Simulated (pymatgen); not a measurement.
# In₃Co: powder lines of still and of vibrating atoms

In₃Co, orthorhombic, space group Cmmm (No. 65), a = 9.250 Å, b = 9.324 Å and c = 3.977 Å (computed by DFT). The lines were computed for Ag Kα radiation (0.5609 Å) by kinematic theory, once with the atoms at rest and then with B factors that average 0.97 Å², 1.95 Å² and 3.90 Å². Each pattern is scaled to its strongest line; the right panel compares each line with its height for atoms at rest, relative to the line at the lowest angle.

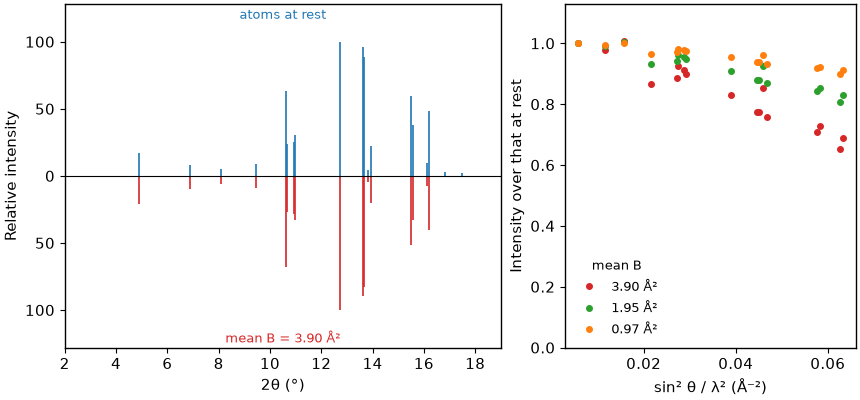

Thermal motion leaves every line where it is and weakens it by exp(−2B sin² θ/λ²), the more the higher the angle. (002) at 16.21°, the line at the highest angle that all runs share, keeps 69 % of its intensity when B averages 3.90 Å², measured against (110) at 4.89°. The formula with that mean B gives 64 %. The difference comes from the atoms' unlike B factors, which weigh differently in each line. Whether In₃Co takes this structure at room conditions isn't tested here.

Measured cost of the runs behind these results (pymatgen, X-ray powder pattern, In3Co): 4 runs, 1.2 to 1.3 s each, on 1 thread of Arm Neoverse V2, shared host.
